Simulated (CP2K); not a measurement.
**O3 (ozone): PM3**

Aim: the energy difference between two shapes of O3 (ozone) at PM3, from 2 runs. 

Program for the calculation: CP2K 2026.2.

2 further runs of the same task are left out: 1 that didn't finish, 1 set aside as unsound or not needed.

**Measured values to compare with.**

NIST CCCBDB quotes, for the gas: dipole moment 0.53 D.

The runs below are set against these values where they give the same quantity.

### 1 Starting point

The species is O3 (3 atoms), meant as a singlet with charge 0. SMILES: `O=[O+][O-]`. The coordinates come from a PBE0-D4/def2-TZVP relaxation.

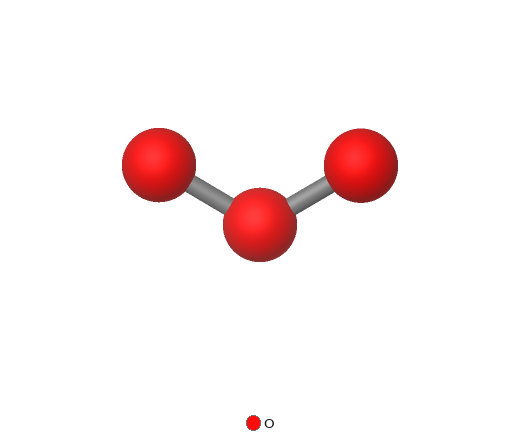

Viewed from a chosen angle; oxygen red.

### 2 Energy and forces at PM3

The input, run.inp:

```
&GLOBAL
    PROJECT_NAME run
    RUN_TYPE ENERGY_FORCE
    PRINT_LEVEL MEDIUM
&END

&FORCE_EVAL
    METHOD QUICKSTEP
    &DFT
        CHARGE 0
        MULTIPLICITY 1
        ! Quickstep
        &QS
            METHOD PM3
            EPS_DEFAULT 1.0E-10
            &SE
                &COULOMB
                    CUTOFF [angstrom] 50
                    RC_RANGE [angstrom] 0
                &END
                &EXCHANGE
                    CUTOFF [angstrom] 50
                    RC_RANGE [angstrom] 0
                &END
            &END
        &END
        &POISSON
            PERIODIC NONE
            POISSON_SOLVER ANALYTIC
        &END
        ! self-consistent field
        &SCF
            SCF_GUESS ATOMIC
            EPS_SCF 1.0E-06
            MAX_SCF 150
            ADDED_MOS 2
            &DIAGONALIZATION
                ALGORITHM STANDARD
            &END
            &MIXING
                METHOD DIRECT_P_MIXING
                ALPHA 0.4
            &END
        &END
        ! extra output
        &PRINT
            &MOMENTS
                PERIODIC F
                REFERENCE COM
                MAX_MOMENT 1
            &END
            &MO ON
                ENERGIES T
                OCCUPATION_NUMBERS T
                NDIGITS 6
                &EACH
                    QS_SCF 0
                &END
                ADD_LAST NUMERIC
            &END
            &HIRSHFELD OFF
            &END
        &END
    &END
    ! atoms, cell and kinds
    &SUBSYS
        &CELL
            ABC [angstrom] 9.5 9.4 8.7
            PERIODIC NONE
        &END
        &COORD
            O      0.848700    -0.535900     0.409500
            O     -0.228900    -0.317600    -0.159400
            O     -0.619800     0.853500    -0.250100
        &END
        &TOPOLOGY
            &CENTER_COORDINATES
            &END
        &END
    &END
    ! extra output
    &PRINT
        &FORCES ON
        &END
    &END
&END
```

Started as:

```sh
$ OMP_NUM_THREADS=1 cp2k.psmp run.inp > run.out
```

Output (excerpt; [...] marks lines left out):

```text
CP2K| version string:                                       CP2K version 2026.2
[...]
 GLOBAL| Method name                                                        CP2K
[...]
 GLOBAL| Run type                                                   ENERGY_FORCE
[...]
                             - Atoms:                                          3
[...]
                             - Spherical basis functions:                     12
[...]
 Number of electrons:                                                         18
[...]
     1 P_Mix/Diag. 0.40E+00    0.0     0.79845518       -28.8565288370 -2.89E+01
[...]
    15 DIIS/Diag.  0.30E-06    0.0     0.00000087       -32.1002004897 -6.15E-12
  *** SCF run converged in    15 steps ***
  Core-core repulsion energy [eV]:                            926.14924328257246
  Core Hamiltonian energy [eV]:                             -1426.62715980671805
  Two-electron integral energy [eV]:                         -746.02592174857068
  Electronic energy [eV]:                                   -1799.64012068100351
  Total energy [eV]:                                         -873.49087739843083
  Atomic reference energy [eV]:                               875.77478693929629
  Heat of formation [kcal/mol]:                                52.66820938375233
[...]
 SE_DIPOLE| Moment [Debye]          0.82367110       1.14277788       0.57357566
 SE_DIPOLE| Derivative [a.u.]       0.00000000       0.00000000       0.00000000
 ENERGY| Total FORCE_EVAL ( QS ) energy [hartree]            -32.100200489730049
 FORCES| Atomic forces [hartree/bohr]
 FORCES|   Atom     x               y               z               |f|
 FORCES|      1 -2.99369778E-02  2.21023615E-02 -1.41057864E-02   3.97958570E-02
 FORCES|      2  5.33495528E-03  7.39154077E-03  3.71398636E-03   9.84328794E-03
 FORCES|      3  2.46020225E-02 -2.94939023E-02  1.03918000E-02   3.97886829E-02
 FORCES| Sum    -2.22044605E-16  2.22044605E-16  3.33066907E-16
 FORCES| Total atomic force                                       4.57756680E-16
[...]
```

Run time: 0.44 s. Hardware: 1 thread of Arm Neoverse N1, shared host; peak memory 0.14 GiB.

### 3 The distorted shape, same level

The input, mol.inp:

```
&GLOBAL
   PROJECT_NAME mol
   RUN_TYPE ENERGY_FORCE
   PRINT_LEVEL MEDIUM
&END GLOBAL

&FORCE_EVAL
   METHOD Quickstep
   &DFT
      &QS
         METHOD PM3
         EPS_DEFAULT 1.0E-10
         &SE
            &COULOMB
               CUTOFF [angstrom] 50
               RC_RANGE [angstrom] 0
            &END COULOMB
            &EXCHANGE
               CUTOFF [angstrom] 50
               RC_RANGE [angstrom] 0
            &END EXCHANGE
         &END SE
      &END QS
      &POISSON
         PERIODIC NONE
         POISSON_SOLVER ANALYTIC
      &END POISSON
      &SCF
         SCF_GUESS ATOMIC
         EPS_SCF 1.0E-06
         MAX_SCF 150
         ADDED_MOS 2
         &DIAGONALIZATION
            ALGORITHM STANDARD
         &END DIAGONALIZATION
         &MIXING
            METHOD DIRECT_P_MIXING
            ALPHA 0.4
         &END MIXING
      &END SCF
      &PRINT
         &MOMENTS
            PERIODIC F
            REFERENCE COM
            MAX_MOMENT 1
         &END MOMENTS
         &MO ON
            ENERGIES T
            OCCUPATION_NUMBERS T
            NDIGITS 6
            &EACH
               QS_SCF 0
            &END EACH
            ADD_LAST NUMERIC
         &END MO
         &HIRSHFELD OFF
         &END HIRSHFELD
      &END PRINT
   &END DFT
   &SUBSYS
      &CELL
         ABC 9.5 9.4 8.6
         PERIODIC NONE
      &END CELL
      &COORD
         O      0.867960    -0.509288     0.378863
         O     -0.276530    -0.279174    -0.209022
         O     -0.613440     0.920471    -0.215441
      &END COORD
      &TOPOLOGY
         &CENTER_COORDINATES
         &END CENTER_COORDINATES
      &END TOPOLOGY
   &END SUBSYS
   &PRINT
      &FORCES ON
      &END FORCES
   &END PRINT
&END FORCE_EVAL
```

Started as:

```sh
$ OMP_NUM_THREADS=1 cp2k.psmp -i mol.inp -o mol.out
```

Output (excerpt; [...] marks lines left out):

```text
CP2K| version string:                                       CP2K version 2026.2
[...]
 GLOBAL| Method name                                                        CP2K
[...]
 GLOBAL| Run type                                                   ENERGY_FORCE
[...]
                             - Atoms:                                          3
[...]
                             - Spherical basis functions:                     12
[...]
 Number of electrons:                                                         18
[...]
     1 P_Mix/Diag. 0.40E+00    0.0     0.83829071       -28.9676157516 -2.90E+01
[...]
    19 DIIS/Diag.  0.20E-06    0.0     0.00000021       -32.0926193835 -1.62E-12
  *** SCF run converged in    19 steps ***
  Core-core repulsion energy [eV]:                            908.20351910140573
  Core Hamiltonian energy [eV]:                             -1423.39934540939407
  Two-electron integral energy [eV]:                         -716.17751739591631
  Electronic energy [eV]:                                   -1781.48810410735200
  Total energy [eV]:                                         -873.28458500594638
  Atomic reference energy [eV]:                               875.77478693929629
  Heat of formation [kcal/mol]:                                57.42542534490963
[...]
 SE_DIPOLE| Moment [Debye]          1.14176518       0.89068140       0.75140916
 SE_DIPOLE| Derivative [a.u.]       0.00000000       0.00000000       0.00000000
 ENERGY| Total FORCE_EVAL ( QS ) energy [hartree]            -32.092619383469675
 FORCES| Atomic forces [hartree/bohr]
 FORCES|   Atom     x               y               z               |f|
 FORCES|      1 -8.20270213E-02  2.61969208E-02 -4.07057640E-02   9.52453155E-02
 FORCES|      2  5.73586856E-02  2.86749303E-02  3.53825755E-02   7.32406792E-02
 FORCES|      3  2.46683357E-02 -5.48718511E-02  5.32318853E-03   6.03968805E-02
 FORCES| Sum    -4.44089210E-16 -6.66133815E-16  0.00000000E+00
 FORCES| Total atomic force                                       8.00593208E-16
[...]
```

It took 0.44 s on 1 thread of Arm Neoverse N1, shared host; peak memory 0.14 GiB.

### 4 What came out

Level: PM3.

| quantity | value |
| --- | --- |
| first shape: total energy | -32.10020 Eh |
| first shape: dipole moment | 1.52 D |
| first shape: HOMO energy | -12.66 eV |
| first shape: LUMO energy | -2.37 eV |
| first shape: HOMO–LUMO gap | 10.29 eV |
| first shape: heat of formation at this unrelaxed shape | 52.7 kcal/mol |
| first shape: largest force on an atom | 2.046 eV/Å |
| distorted shape: total energy | -32.09262 Eh |
| distorted shape: dipole moment | 1.63 D |
| distorted shape: HOMO energy | -12.47 eV |
| distorted shape: LUMO energy | -2.72 eV |
| distorted shape: HOMO–LUMO gap | 9.75 eV |
| distorted shape: heat of formation at this unrelaxed shape | 57.4 kcal/mol |
| distorted shape: largest force on an atom | 4.898 eV/Å |
| energy change with the atoms displaced | 0.206 eV |

In words: With the atoms displaced the energy rises by 0.21 eV (19.9 kJ/mol). The first shape isn't relaxed at this level, so the change isn't measured from a minimum. The largest force (first shape) is 2.05 eV/Å: the shape isn't a stationary point for this species at this level. The measured dipole moment is 0.53 D (NIST CCCBDB); the computed value is 0.99 D (187 %) too high.
